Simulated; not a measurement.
## InPt3: single-point calculation

InPt3 (8 atoms in the cell), computed with DFT PBE, scalar-relativistic, plane waves, PAW, no spin polarisation.

The structure derives from an entry of the Crystallography Open Database. It belongs to a series of runs on one base structure; here: the host in the larger cell, on the changed cell's mesh. Figures and captions count atoms from 1; the log counts them from 0 in places.

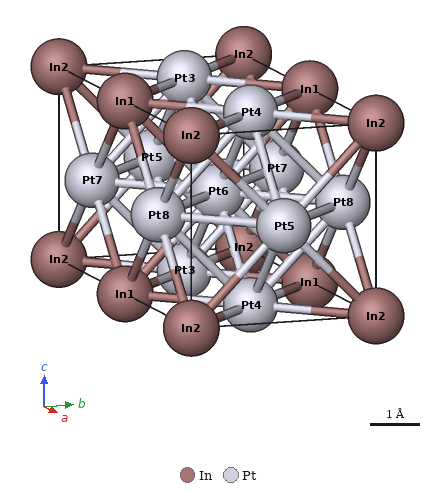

Figure 1. The structure (ball-and-stick view of the cell of the calculation, seen slightly off an axis; atoms are numbered from 1 in the order of the input). Near neighbours in the crystal (not all of them lie inside the picture): In has 12 Pt at 2.86 Å; Pt has 4 In at 2.86 Å and 8 Pt at 2.86 Å.

**The input**
```yaml
crystal:
  lattice:
    - [8.098045297, 0.0, 0.0]
    - [0.0, 4.0490226485, 0.0]
    - [0.0, 0.0, 4.0490226485]
  atoms:
    - { symbol: In, position: [0.5, 0.0, 0.0] }
    - { symbol: In, position: [0.0, 0.0, 0.0] }
    - { symbol: Pt, position: [0.25, 0.5, 0.0] }
    - { symbol: Pt, position: [0.75, 0.5, 0.0] }
    - { symbol: Pt, position: [0.0, 0.5, 0.5] }
    - { symbol: Pt, position: [0.5, 0.5, 0.5] }
    - { symbol: Pt, position: [0.25, 0.0, 0.5] }
    - { symbol: Pt, position: [0.75, 0.0, 0.5] }
basis:
  ecutwfc: 420
kpoints:
  mp_grid: { grid: [4, 8, 8] }
hamiltonian:
  xc: pbe
scf:
  occupations: { method: gaussian, width: 0.1 }
output:
  forces: true
  stress: true
  eigenvalues: true
```

Hardware: 2 threads of Intel Xeon (Emerald Rapids), 16 GiB of memory available, shared host.

Command:
```bash
dft run input.yaml --threads 2 --pin off --max-ram 5120MiB --backend cpu --events-out ev --progress --plain --runs-dir out
```

**Output**
```
Engine: dft, x86_64-unknown-linux-gnu
Pseudopotentials: kind: paw
Pseudopotential: In, paw, valence charge 13, recommended cutoff 420 eV (normal), In.paw
Pseudopotential: Pt, paw, valence charge 18, recommended cutoff 420 eV (normal), Pt.paw
Functional definition: PBE
  parameter kappa = 0.804
  parameter beta = 0.06672455060314922
  exchange = pbe_x(kappa = kappa, mu = beta*pi^2/3)
  correlation = pbe_c(beta = beta)
Crystal: 8 atoms, lattice volume = 132.764 Å³
Basis set: ecut = 420 eV, 2587 PW (Γ), exchange–correlation on 120×60×60 points (8 copies of the dense FFT grid, shifted against one another)
Bands: 81, of which v1, the nominal top of the filled ones, is band 67 counted from 1 (66 counted from 0)
Symmetry: 32 space group operations
Space group: Pm-3m (ITA 221), of the structure as read, at distance tolerance 5.1e-5 Å
k-points: 45 of 256
Non-local potential: In, projectors of the file, l = 0: 2, l = 1: 2, l = 2: 2, l = 3: 2
Non-local potential: Pt, projectors of the file, l = 0: 3, l = 1: 2, l = 2: 2, l = 3: 1
PAW form: soft (Blöchl's): semilocal exchange-correlation on the pseudo side does not see the compensation charge
PAW one-centre angular grid: In, 590 points (default); XC on 64 Gauss nodes
PAW one-centre angular grid: Pt, 590 points (default); XC on 64 Gauss nodes
Initial density: superposition of atomic densities (neutral atoms: chi_scale 0, normalization atom), corrected by the library's trained network
Initial wavefunctions: pseudopotential atomic-orbital guess
Functional: x = pbe(κ = 0.804, μ = 0.2195149727645171), c = pbe(β = 0.06672455060314922)
SCF iter   1: F=—  HF=-86336.630759 eV  |F-HF|=—  |Δ(HF+E_count)|=         —  Δρ=5.23e-3  dr2=2.71e-2  ethr=1.77e-3  ⟨swp⟩=5.6  Hψ=12619  notcnv=0  defer=82
preconditioner: auto → Kerker (q_TF=auto, 2.733 Å⁻¹)  [metal: Δε(μ)=0.016 eV  Ē_g=10.957 eV  σ=0.100 eV  W_gap=0.09  n_scr=46 (ndim 8)  ℏωp=29.9 eV  f_vac=0.000  D(μ)=6.05/eV (n_scr^D=54)]
SCF iter   2: F=—  HF=-86336.630977 eV  |F-HF|=—  |Δ(HF+E_count)|=   2.18e-4  Δρ=2.71e-3  dr2=8.41e-3  ethr=2.02e-5  ⟨swp⟩=2.0  Hψ=4773  notcnv=0  defer=105
SCF iter   3: F=—  HF=-86336.630142 eV  |F-HF|=—  |Δ(HF+E_count)|=   8.34e-4  Δρ=4.16e-4  dr2=3.76e-4  ethr=6.28e-6  ⟨swp⟩=2.0  Hψ=4669  notcnv=0  defer=105
SCF iter   4: F=—  HF=-86336.630070 eV  |F-HF|=—  |Δ(HF+E_count)|=   7.27e-5  Δρ=1.10e-4  dr2=3.02e-5  ethr=2.81e-7  ⟨swp⟩=2.0  Hψ=4558  notcnv=0  defer=105
SCF iter   5: F=—  HF=-86336.630043 eV  |F-HF|=—  |Δ(HF+E_count)|=   2.68e-5  Δρ=2.94e-5  dr2=1.36e-6  ethr=2.25e-8  ⟨swp⟩=2.0  Hψ=4712  notcnv=0  defer=105
SCF iter   6: F=-86336.630043 eV  HF=-86336.630043 eV  |F-HF|=2.66e-8  |Δ(HF+E_count)|=   1.12e-7  Δρ=7.67e-6  dr2=8.72e-8  ethr=7.46e-11  ⟨swp⟩=7.7  Hψ=17191  notcnv=0
SCF 1 converged in 6 iterations: F = -86336.630043 eV  dr2 = 8.72e-8
  greatest PAW one-centre occupation: 1.000 electrons in one spin orbital (limit 2), on the Pt atom at site 5 (counted from 0), in its partial waves of l = 0
SCF converged after 6 iterations
Free energy (F): -86336.630043 eV
Harris-Foulkes:  -86336.630043 eV  (|F-HF|=2.66e-8)
Internal energy: -86336.599775 eV  (E = F + TS)
E sigma→0 (E₀):  -86336.614909 eV
Entropy (-TS):   -0.030268 eV (-3.784 meV/atom)
Fermi energy:    19.744293 eV
--- Per-component energies (eV) ---
  E_band       = -910.088009
  E_kinetic    = 4316.835490
  E_local      = -11398.667005  (includes V_loc(G=0)·N_el)
  E_nonlocal   = 1936.186775
  E_hartree    = 4298.730577
  E_xc         = -2002.020021
  E_vxc        = -2017.034412  (∫ρ·V_xc dr)
  E_paw        = -65038.732001  (= ΣΔE_a)
  E_vpaw       = -2344.857579  (= ΣTr[D̂ρ^β])
  E_aug_tail   = 0.001356  (compensation charges beyond the density's cutoff)
  E_ewald      = -18448.934946
  E_smearing   = -0.030268  (= −TS)
  E_closure    = 0.000000  (closes the sum)
  Σ components = -86336.630043   (vs F -86336.630043, Δ=0.00e0)
--- Forces (eV/Å), atoms counted from 1 ---
  atom   1  In    -0.00000000     0.00000000     0.00000000
  atom   2  In     0.00000000     0.00000000     0.00000000
  atom   3  Pt     0.00000000     0.00000000     0.00000000
  atom   4  Pt     0.00000000     0.00000000     0.00000000
  atom   5  Pt     0.00000000     0.00000000    -0.00000000
  atom   6  Pt     0.00000000    -0.00000000    -0.00000000
  atom   7  Pt     0.00000000     0.00000000     0.00000000
  atom   8  Pt     0.00000000     0.00000000     0.00000000
  max |Σ_I F_I| component: 6.63e-29 eV/Å
--- Stress (GPa, compression-positive) ---
        0.034071       0.000000       0.000000
       -0.000000       0.034068       0.000000
        0.000000       0.000000       0.034068
  P = ⅓ Tr σ = 0.0341 GPa (0.341 kbar)
--- Band table (eV; the first three rows and the last of 45) ---
  k-point 0: bands = ["-78.2726", "-78.2656", "-78.2587", "-78.2518", "-78.2518", "-78.2518", "-32.6162", "-32.6162", "-32.6162", "-32.5763", "-32.5763", "-32.5082", "-32.5056", "-32.4869", "-32.4869", "-32.4727", "-32.4706", "-32.4706", "-32.4706", "-32.4163", "-32.4163", "-32.3919", "-32.3919", "-32.3919", "5.4796", "5.4796", "5.5313", "5.5313", "5.5313", "5.5352", "5.5447", "5.5818", "5.5818", "5.6009", "9.6178", "12.0775", "12.4936", "13.4836", "14.7252", "14.8805", "14.8805", "14.8805", "15.0365", "15.0365", "15.1033", "15.4151", "15.4151", "16.4623", "16.7482", "16.7482", "16.9544", "17.3672", "17.6548", "17.8240", "17.8240", "17.8240", "17.8444", "17.8444", "17.9715", "18.9459", "18.9459", "19.0331", "19.7455", "20.1775", "20.1775", "20.1775", "20.1997", "20.1997", "20.1997", "20.2027", "23.6187", "25.0675", "25.3977", "25.3977", "25.9248", "25.9248", "26.0510", "26.4626", "26.4626", "28.1359", "28.8507"]
  k-point 1: bands = ["-78.2719", "-78.2651", "-78.2587", "-78.2525", "-78.2524", "-78.2518", "-32.6114", "-32.6114", "-32.6081", "-32.5811", "-32.5703", "-32.5280", "-32.5041", "-32.4888", "-32.4869", "-32.4719", "-32.4719", "-32.4709", "-32.4485", "-32.4224", "-32.4160", "-32.4009", "-32.3955", "-32.3955", "5.4878", "5.4973", "5.5333", "5.5386", "5.5386", "5.5444", "5.5501", "5.5688", "5.5818", "5.6091", "9.7986", "12.1784", "12.6636", "13.5936", "14.8415", "14.9092", "14.9346", "14.9461", "14.9461", "15.1705", "15.1761", "15.2689", "15.3840", "16.3852", "16.3901", "16.7548", "17.2145", "17.2317", "17.3852", "17.5842", "17.5842", "17.7601", "17.9735", "18.0412", "18.3052", "18.7003", "18.9351", "18.9589", "19.3933", "19.3933", "19.4752", "19.5923", "19.9009", "20.2002", "21.2511", "21.2511", "23.0442", "24.0027", "25.0840", "25.5092", "25.6525", "26.3463", "26.4079", "27.0230", "27.3351", "28.8993", "28.8993"]
  k-point 2: bands = ["-78.2699", "-78.2636", "-78.2587", "-78.2545", "-78.2538", "-78.2518", "-32.5988", "-32.5988", "-32.5910", "-32.5848", "-32.5571", "-32.5534", "-32.4964", "-32.4889", "-32.4869", "-32.4761", "-32.4761", "-32.4716", "-32.4395", "-32.4262", "-32.4195", "-32.4150", "-32.4042", "-32.4042", "5.5075", "5.5379", "5.5380", "5.5400", "5.5564", "5.5564", "5.5622", "5.5632", "5.5819", "5.6334", "10.3310", "12.4716", "13.1281", "13.8319", "14.5972", "14.8819", "14.9833", "15.1209", "15.1209", "15.1622", "15.3000", "15.3737", "15.5540", "16.0029", "16.1727", "16.7771", "17.0086", "17.1383", "17.1383", "17.3403", "17.4408", "17.6023", "17.8614", "18.0511", "18.1323", "18.5979", "18.6996", "18.6996", "18.7455", "18.8324", "18.8413", "19.2183", "19.2337", "20.2012", "22.0735", "22.2866", "22.5850", "22.5850", "24.4071", "25.8365", "26.2675", "26.3759", "27.3575", "27.8156", "28.3627", "28.3627", "28.6741"]
  k-point 44: bands = ["-78.2587", "-78.2587", "-78.2587", "-78.2587", "-78.2587", "-78.2587", "-32.6596", "-32.6596", "-32.5841", "-32.5841", "-32.5556", "-32.5556", "-32.5556", "-32.5556", "-32.4487", "-32.4487", "-32.4204", "-32.4204", "-32.4204", "-32.4204", "-32.4129", "-32.4129", "-32.3926", "-32.3926", "5.4874", "5.4874", "5.5295", "5.5295", "5.5295", "5.5295", "5.6149", "5.6149", "5.6636", "5.6636", "12.6438", "12.6438", "14.1980", "14.1980", "14.1980", "14.1980", "14.6498", "14.6498", "16.1250", "16.1250", "16.1250", "16.1250", "16.3326", "16.3326", "16.6878", "16.6878", "16.6878", "16.6878", "16.7750", "16.7750", "17.1210", "17.1210", "18.1757", "18.1757", "18.1757", "18.1757", "18.2697", "18.2697", "18.6196", "18.6196", "19.0711", "19.0711", "19.2168", "19.2168", "20.7216", "20.7216", "20.7216", "20.7216", "24.1268", "24.1268", "24.9912", "24.9912", "24.9912", "24.9912", "26.0824", "26.0824", "31.7546"]
```

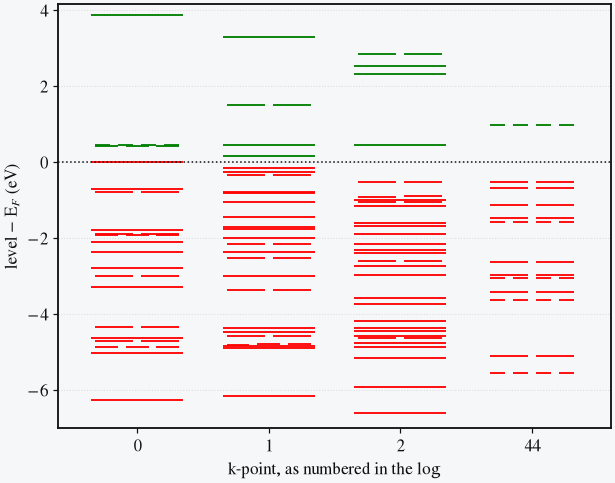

Figure 2. Kohn–Sham levels near the Fermi level (dotted) at the few k-points that the log prints; levels within 0.02 eV of each other stand side by side. The system is metallic on the full mesh.

**Summary**

```csv
quantity,value
outcome,converged
space group (tolerance 0.01 Å),Pm-3m (221)
electrons treated,134
free energy,−86336.6300 eV
Fermi energy,19.744 eV
gap on the k-point mesh,none (metallic)
pressure,0.03 GPa
largest force (length of the vector),under 0.001 eV/Å
wall time,6.8 s (CPU time 13 s)
peak memory,0.7 GiB
```

**Notes**

Spin–orbit coupling is left out, which matters for Pt.
